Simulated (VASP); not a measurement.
**YB6: the relaxed cell at several levels**

How close do the usual functionals, with and without dispersion, come to the cell of YB6? The levels: LDA, PBEsol, r2SCAN, r2SCAN + rVV10, r2SCAN + D4 and PBEsol + D3(BJ). The start is a cell from a database of measured crystal structures.

Method: LDA; plane waves and PAW (Y_sv, B), in the first sound run; inputs show where later runs differ, in VASP 6.6.1.

The database entry behind the starting cell differs from later determinations by our own check (about 0.3 % long, ideal inner coordinate), so it need not match the best structure at ambient conditions.

## 1. Set-up

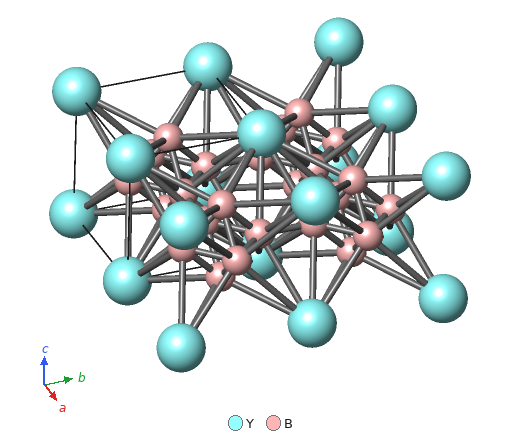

The cell as given, slightly off an axis (yttrium teal, boron pink). 2×2×1 cells are drawn. Some periodic images of atoms are drawn too.

Coordinates:

```xyz
7
Lattice="4.1130 0.0000 0.0000 0.0000 4.1130 0.0000 0.0000 0.0000 4.1130" Properties=species:S:1:pos:R:3 pbc="T T T"
Y     0.0000    0.0000    0.0000
B     0.8514    2.0565    2.0565
B     2.0565    0.8514    2.0565
B     3.2616    2.0565    2.0565
B     2.0565    3.2616    2.0565
B     2.0565    2.0565    0.8514
B     2.0565    2.0565    3.2616
```

## 2. Relaxation with LDA

Properties are meant for the cell that this level of theory prefers, so cell and atoms are relaxed first (ISIF = 3) until forces and stress are small; EDIFFG sets the threshold. LDA, the lowest rung, knows the local density alone.

INCAR reads:

```
SYSTEM = YB6
PREC = Accurate
ENCUT = 520
EDIFF = 1E-06
NELM = 100
ISMEAR = -1
SIGMA = 0.05
LREAL = .FALSE.
ALGO = Normal
GGA = CA
NBANDS = 21
LASPH = .TRUE.
LORBIT = 11
LWAVE = .FALSE.
LCHARG = .FALSE.
KPAR = 8
IBRION = 2
NSW = 60
ISIF = 3
EDIFFG = -0.01
```

POSCAR reads:

```
YB6
1.0
    4.1130000000      0.0000000000      0.0000000000
    0.0000000000      4.1130000000      0.0000000000
    0.0000000000      0.0000000000      4.1130000000
Y B
1 6
Direct
    0.0000000000      0.0000000000      0.0000000000
    0.2070000000      0.5000000000      0.5000000000
    0.5000000000      0.2070000000      0.5000000000
    0.7930000000      0.5000000000      0.5000000000
    0.5000000000      0.7930000000      0.5000000000
    0.5000000000      0.5000000000      0.2070000000
    0.5000000000      0.5000000000      0.7930000000
```

KPOINTS reads:

```
Automatic mesh
0
Gamma
5 5 5
0 0 0
```

PAW data sets: Y_sv and B (PBE family, release 64).

Command:

```
> mpirun -np 8 vasp_std
```

The log of the run:

```text
[banner, memory and clock lines left out]
running    8 mpi-ranks, on    1 nodes
 distrk:  each k-point on    1 cores,    8 groups
 distr:  one band on    1 cores,    1 groups

 POSCAR found type information on POSCAR Y B
 POSCAR found :  2 types and       7 ions
|                                                                             |
|           W    W    AA    RRRRR   N    N  II  N    N   GGGG   !!!           |
|           W    W   A  A   R    R  NN   N  II  NN   N  G    G  !!!           |
|           W    W  A    A  R    R  N N  N  II  N N  N  G       !!!           |
|           W WW W  AAAAAA  RRRRR   N  N N  II  N  N N  G  GGG   !            |
|           WW  WW  A    A  R   R   N   NN  II  N   NN  G    G                |
|           W    W  A    A  R    R  N    N  II  N    N   GGGG   !!!           |
|                                                                             |
|     For optimal performance we recommend to set                             |
|       NCORE = 2 up to number-of-cores-per-socket                            |
|     NCORE specifies how many cores store one orbital (NPAR=cpu/NCORE).      |
|     This setting can greatly improve the performance of VASP for DFT.       |
|     The default, NCORE=1 might be grossly inefficient on modern             |
|     multi-core architectures or massively parallel machines. Do your        |
|     Unfortunately you need to use the default for GW and RPA                |
|     calculations (for HF NCORE is supported but not extensively tested      |
|     yet).                                                                   |
|                                                                             |

|                                                                             |
|               ----> ADVICE to this user running VASP <----                  |
|                                                                             |
|     You enforced a specific xc type in the INCAR file but a different       |
|     [... a line on the potential file left out ...]
|     I HOPE YOU KNOW WHAT YOU ARE DOING!                                     |
|                                                                             |

 LDA part: xc-table for (Slater(with rela. corr.)+CA(PZ))
 , standard interpolation
 POSCAR, INCAR and KPOINTS ok, starting setup
 FFT: planning ... GRIDC
 FFT: planning ... GRID_SOFT
 FFT: planning ... GRID
 WAVECAR not read
 entering main loop
       N       E                     dE             d eps       ncg     rms          rms(c)
DAV:   1     0.828257107486E+02    0.82826E+02   -0.14012E+04   420   0.128E+03
DAV:   2    -0.583276565184E+02   -0.14115E+03   -0.13708E+03   556   0.259E+02
DAV:   3    -0.630154542854E+02   -0.46878E+01   -0.46414E+01   680   0.410E+01
DAV:   4    -0.630782141453E+02   -0.62760E-01   -0.62479E-01   576   0.406E+00
DAV:   5    -0.630799495018E+02   -0.17354E-02   -0.17339E-02   575   0.525E-01    0.146E+01
DAV:   6    -0.544491534385E+02    0.86308E+01   -0.14540E+01   567   0.221E+01    0.124E+01
DAV:   7    -0.536937830490E+02    0.75537E+00   -0.83264E+00   596   0.126E+01    0.119E+01
DAV:   8    -0.539453901908E+02   -0.25161E+00   -0.29522E+00   533   0.870E+00    0.192E+00
DAV:   9    -0.536455352166E+02    0.29985E+00   -0.11991E+00   487   0.529E+00    0.290E-01
DAV:  10    -0.536478901553E+02   -0.23549E-02   -0.61932E-02   532   0.136E+00    0.808E-01
DAV:  11    -0.536480482107E+02   -0.15806E-03   -0.27745E-03   577   0.264E-01    0.271E-01
DAV:  12    -0.536475927829E+02    0.45543E-03   -0.16161E-03   515   0.198E-01    0.123E-01
DAV:  13    -0.536475826703E+02    0.10113E-04   -0.19973E-04   564   0.793E-02    0.181E-02
DAV:  14    -0.536475820766E+02    0.59368E-06   -0.80498E-06   521   0.179E-02
   1 F= -.53647582E+02 E0= -.53639284E+02  d E =-.536476E+02
 curvature:   0.00 expect dE= 0.000E+00 dE for cont linesearch  0.000E+00
 trial: gam= 0.00000 g(F)=  0.114E+01 g(S)=  0.123E+00 ort = 0.000E+00 (trialstep = 0.100E+01)
 search vector abs. value=  0.127E+01
 bond charge predicted
       N       E                     dE             d eps       ncg     rms          rms(c)
DAV:   1    -0.538262149533E+02   -0.17863E+00   -0.95117E+01   440   0.559E+01    0.604E+00
DAV:   2    -0.531683524598E+02    0.65786E+00   -0.30877E+00   501   0.113E+01    0.264E+00
DAV:   3    -0.529810713078E+02    0.18728E+00   -0.86157E-01   534   0.524E+00    0.178E+00
DAV:   4    -0.529909140474E+02   -0.98427E-02   -0.85395E-02   541   0.157E+00    0.137E+00
DAV:   5    -0.529952877796E+02   -0.43737E-02   -0.11760E-02   692   0.365E-01    0.251E-01
DAV:   6    -0.529949695901E+02    0.31819E-03   -0.10046E-03   582   0.163E-01    0.832E-02
DAV:   7    -0.529950551744E+02   -0.85584E-04   -0.13824E-04   534   0.839E-02    0.384E-02
DAV:   8    -0.529950511638E+02    0.40106E-05   -0.29088E-05   541   0.290E-02    0.694E-03
DAV:   9    -0.529950514403E+02   -0.27651E-06   -0.11890E-06   405   0.800E-03
   2 F= -.52995051E+02 E0= -.52986871E+02  d E =0.652531E+00
[...]
3 F= -.53876620E+02 E0= -.53867308E+02  d E =-.229038E+00
[...]
4 F= -.53902255E+02 E0= -.53893689E+02  d E =-.256351E-01
[...]
5 F= -.53911746E+02 E0= -.53902912E+02  d E =-.351266E-01
[...]
6 F= -.53911322E+02 E0= -.53902648E+02  d E =0.424326E-03
 trial-energy change:    0.000424  1 .order    0.000422   -0.000920    0.001765
 step:   0.2789(harm=  0.2789)  dis= 0.00084  next Energy=   -53.911904 (dE=-0.158E-03)
 bond charge predicted
       N       E                     dE             d eps       ncg     rms          rms(c)
DAV:   1    -0.539121140889E+02   -0.79182E-03   -0.26696E-02   430   0.908E-01    0.922E-02
DAV:   2    -0.539119432184E+02    0.17087E-03   -0.81095E-04   493   0.174E-01    0.392E-02
DAV:   3    -0.539119020065E+02    0.41212E-04   -0.19207E-04   460   0.746E-02    0.182E-02
DAV:   4    -0.539119031455E+02   -0.11390E-05   -0.15638E-05   515   0.226E-02    0.140E-02
DAV:   5    -0.539119037183E+02   -0.57276E-06   -0.19942E-06   444   0.544E-03
   7 F= -.53911904E+02 E0= -.53903127E+02  d E =-.157311E-03
 curvature:  -0.15 expect dE=-0.609E-07 dE for cont linesearch -0.252E-07
 trial: gam=-0.00878 g(F)=  0.883E-07 g(S)=  0.331E-06 ort = 0.143E-04 (trialstep = 0.707E+00)
 search vector abs. value=  0.259E-06
 reached required accuracy - stopping structural energy minimisation
```

Wall time 14 s (8 MPI ranks of Intel Xeon 6975P-C (Granite Rapids), shared host); peak memory 1.5 GiB.

The logs omit lines about the potential files and the build; timing stands in the text.

OUTCAR, selected parts (step 2):

```text
ion  position               nearest neighbor table
   1  0.000  0.000  0.000-   2 3.03   3 3.03   4 3.03   5 3.03   6 3.03   7 3.03   2 3.03   3 3.03
                             4 3.03   5 3.03   2 3.03   4 3.03   6 3.03   7 3.03   2 3.03   4 3.03
   2  0.207  0.500  0.500-   4 1.70   3 1.70   5 1.70   6 1.70   7 1.70   1 3.03   1 3.03   1 3.03
                             1 3.03
   3  0.500  0.207  0.500-   5 1.70   4 1.70   2 1.70   6 1.70   7 1.70   1 3.03   1 3.03   1 3.03
                             1 3.03
   4  0.793  0.500  0.500-   2 1.70   3 1.70   5 1.70   6 1.70   7 1.70   1 3.03   1 3.03   1 3.03
                             1 3.03
   5  0.500  0.793  0.500-   3 1.70   2 1.70   4 1.70   6 1.70   7 1.70   1 3.03   1 3.03   1 3.03
                             1 3.03
   6  0.500  0.500  0.207-   7 1.70   3 1.70   4 1.70   5 1.70   2 1.70   1 3.03   1 3.03   1 3.03
                             1 3.03
   7  0.500  0.500  0.793-   6 1.70   3 1.70   4 1.70   5 1.70   2 1.70   1 3.03   1 3.03   1 3.03
                             1 3.03

  LATTYP: Found a simple cubic cell.
 ALAT       =     4.1130000000

 Subroutine GETGRP returns: Found 48 space group operations
 (whereof 48 operations were pure point group operations)

The static configuration has the point symmetry O_h .

 Found     10 irreducible k-points:

   k-points           NKPTS =     10   k-points in BZ     NKDIM =     10   number of bands    NBANDS=     21

   dimension x,y,z NGX =    32 NGY =   32 NGZ =   32
   dimension x,y,z NGXF=    64 NGYF=   64 NGZF=   64

   ENCUT  =  520.0 eV  38.22 Ry    6.18 a.u.   7.65  7.65  7.65*2*pi/ulx,y,z

   NELECT =      29.0000    total number of electrons

 k-points in reciprocal lattice and weights: Automatic mesh
   0.00000000  0.00000000  0.00000000       0.008
   0.20000000  0.00000000  0.00000000       0.048
   0.40000000  0.00000000  0.00000000       0.048
   0.20000000  0.20000000  0.00000000       0.096
   0.40000000  0.20000000  0.00000000       0.192
   0.40000000  0.40000000  0.00000000       0.096
   0.20000000  0.20000000  0.20000000       0.064
   0.40000000  0.20000000  0.20000000       0.192
   0.40000000  0.40000000  0.20000000       0.192
   0.40000000  0.40000000  0.40000000       0.064

 average (electrostatic) potential at core
       1 -35.1413       2 -25.9066       3 -25.9066       4 -25.9066       5 -25.9066
       6 -25.9066       7 -25.9066

 E-fermi :   6.5132

 k-point     1 :       0.0000    0.0000    0.0000
  band No.  band energies     occupation
    ...
     10      -0.4942      2.00000
     11      -0.4942      2.00000
     12       4.5054      2.00000
     13       4.5054      2.00000
     14       4.5054      2.00000
     15       7.5916      0.00000
     16       7.5916      0.00000
     17       7.6688      0.00000
     18       7.6688      0.00000
     19       7.6688      0.00000
    ...

 k-point     2 :       0.2000    0.0000    0.0000
  band No.  band energies     occupation
    ...
     11       1.0684      2.00000
     12       3.6249      2.00000
     13       3.6249      2.00000
     14       4.6966      2.00000
     15       5.4642      2.00000
     16       7.9565      0.00000
     17       8.4659      0.00000
     18       8.4659      0.00000
     19       9.1128      0.00000
     20       9.5733      0.00000
    ...

 k-point     3 :       0.4000    0.0000    0.0000
  band No.  band energies     occupation
    ...
     11       2.7081      2.00000
     12       2.7081      2.00000
     13       2.8336      2.00000
     14       4.0508      2.00000
     15       5.0957      2.00000
     16       7.8936      0.00000
     17       7.8936      0.00000
     18       8.2328      0.00000
     19       8.6867      0.00000
     20       9.7188      0.00000
    ...

  Total        0.0039987      0.0039987      0.0039987     -0.0000000      0.0000000     -0.0000000
  in kB        0.0966386      0.0966386      0.0966386     -0.0000000      0.0000000     -0.0000000
  external PRESSURE =       0.0966386 kB  Pullay stress =       0.0000000 kB

  energy-cutoff  :      520.00
  volume of cell :       66.29
      direct lattice vectors                 reciprocal lattice vectors
     4.047251662 -0.000000000 -0.000000000     0.247081250 -0.000000000  0.000000000
     0.000000000  4.047251662  0.000000000     0.000000000  0.247081250  0.000000000
    -0.000000000 -0.000000000  4.047251662     0.000000000 -0.000000000  0.247081250

 POSITION                                       TOTAL-FORCE (eV/Angst)
 -----------------------------------------------------------------------------------
      0.00000      0.00000      0.00000         0.000000     -0.000000     -0.000000
      0.80576      2.02363      2.02363         0.000552     -0.000000     -0.000000
      2.02363      0.80576      2.02363         0.000000      0.000552     -0.000000
      3.24149      2.02363      2.02363        -0.000552      0.000000     -0.000000
      2.02363      3.24149      2.02363         0.000000     -0.000552     -0.000000
      2.02363      2.02363      0.80576         0.000000     -0.000000      0.000552
      2.02363      2.02363      3.24149         0.000000      0.000000     -0.000552
 -----------------------------------------------------------------------------------
    total drift:                                0.000000      0.000000     -0.000000

  FREE ENERGIE OF THE ION-ELECTRON SYSTEM (eV)
  ---------------------------------------------------
  free  energy   TOTEN  =       -53.9119037183 eV

  energy  without entropy=      -53.8943507325  energy(sigma->0) =      -53.90312723

 reached required accuracy - stopping structural energy minimisation

 total charge
# of ion       s       p       d       f       tot
--------------------------------------------------
    1        2.105   6.193   0.948   0.061   9.307
    2        0.699   1.439   0.000   0.000   2.138
    3        0.699   1.439   0.000   0.000   2.138
    4        0.699   1.439   0.000   0.000   2.138
    5        0.699   1.439   0.000   0.000   2.138
    6        0.699   1.439   0.000   0.000   2.138
    7        0.699   1.439   0.000   0.000   2.138
--------------------------------------------------
tot          6.301  14.826   0.948   0.061  22.136

[... 3 further parts left out ...]
```

CONTCAR:

```
YB6
   1.00000000000000
     4.0472516615935685   -0.0000000000000000   -0.0000000000000000
     0.0000000000000000    4.0472516615935685    0.0000000000000000
    -0.0000000000000000   -0.0000000000000000    4.0472516615935685
  Y               B
     1     6
Direct
     0.0000000000000000    0.0000000000000000    0.0000000000000000
     0.1990874668797188    0.5000000000000000    0.5000000000000000
     0.5000000000000000    0.1990874668797188    0.5000000000000000
     0.8009125331202812    0.5000000000000000    0.5000000000000000
     0.5000000000000000    0.8009125331202812    0.5000000000000000
     0.5000000000000000    0.5000000000000000    0.1990874668797188
     0.5000000000000000    0.5000000000000000    0.8009125331202812
```

This run has no spin polarisation. Its electron count is odd, so without a moment it is a metal by construction. The k-mesh is coarse for a metal. The PAW data sets were made with PBE, though LDA sets exist; this is a small mismatch. The run keeps the 48 symmetry operations of its start, so it cannot find a distortion of lower symmetry.

Relaxation path:

```csv
step,energy less that of the first step (eV),largest force (eV/Å),pressure (GPa),volume (Å³)
1,0.0000,1.9861,-5.62,69.58
2,0.6525,5.0993,1.20,66.12
3,-0.2290,0.2002,-5.37,68.31
4,-0.2547,0.0128,3.01,65.25
5,-0.2642,0.0625,0.01,66.27
6,-0.2637,0.1200,-0.01,66.33
7,-0.2643,0.0006,0.01,66.29
```

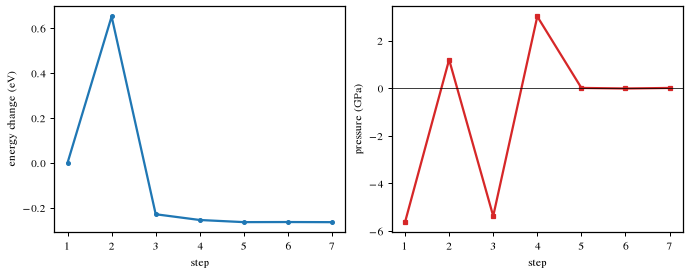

Energy and pressure along the relaxation.

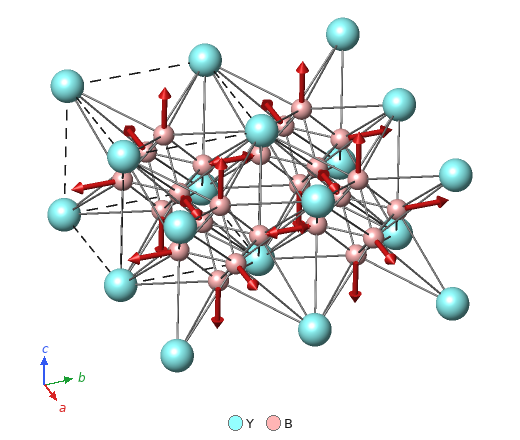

Displacements in the relaxation, exaggerated, measured against the changing cell; the longest in the cell stands for 0.03 Å. 2×2×1 cells are drawn. Some periodic images of atoms are drawn too.

```csv
"conventional cell, symmetrised",before,after,change
a (Å),4.113,4.047,-1.6 %
b (Å),4.113,4.047,-1.6 %
c (Å),4.113,4.047,-1.6 %
volume (Å³/atom),9.94,9.47,-4.7 %
```

The atoms that moved most (Å, as changes of fractional coordinates times the final cell):

```csv
atom,dx,dy,dz,length
B2,-0.032,0.000,0.000,0.032
B3,0.000,-0.032,0.000,0.032
B6,0.000,0.000,-0.032,0.032
B4,0.032,0.000,0.000,0.032
B7,0.000,0.000,0.032,0.032
B5,0.000,0.032,0.000,0.032
```

The relaxed structure:

```
Y B
1.0
     4.04725    0.00000    0.00000
     0.00000    4.04725    0.00000
     0.00000    0.00000    4.04725
Y B
1 6
Direct
  0.00000 0.00000 0.00000
  0.19909 0.50000 0.50000
  0.50000 0.19909 0.50000
  0.80091 0.50000 0.50000
  0.50000 0.80091 0.50000
  0.50000 0.50000 0.19909
  0.50000 0.50000 0.80091
```

Numbers from this step:

| Item | Value |
| --- | --- |
| electrons | 29 |
| bands | 21 |
| irreducible k-points | 10 |
| symmetry operations | 48 |
| free energy (TOTEN) | -53.9119 eV |
| energy at zero smearing | -53.9031 eV |
| Fermi energy | 6.513 eV |
| pressure | 0.009664 GPa |
| metallic | yes |
| SCF cycles over all ionic steps | 62 |

It ends with a largest force of 0.001 eV/Å and a pressure of 0.01 GPa. The volume lies -4.7 % from that of the database's start, which holds the thermal and zero-point expansion of its experiment. LDA is known to overbind. The conventional cell has a = 4.047 Å.

(Part 1 of 3 ends here.)

[Lines on the potential files, build, host, timing and source positions are cut from VASP's logs without a mark.]

[Logs are printed without paths, hosts, clocks, repeated set-up lines and the standing remarks that a program may print on its own settings, such as how far it seeks lower states.]

[Hosts, paths, dates, database ids (printed as entryN), source tags and the programs' standing remarks are cut or masked in the printed files.]

[A measured line is paired with the nearest computed mode of its activity, which favours agreement.]

[In band tables of VASP the shares of atoms and orbitals are scaled to a sum of 1 inside the atoms' spheres.]
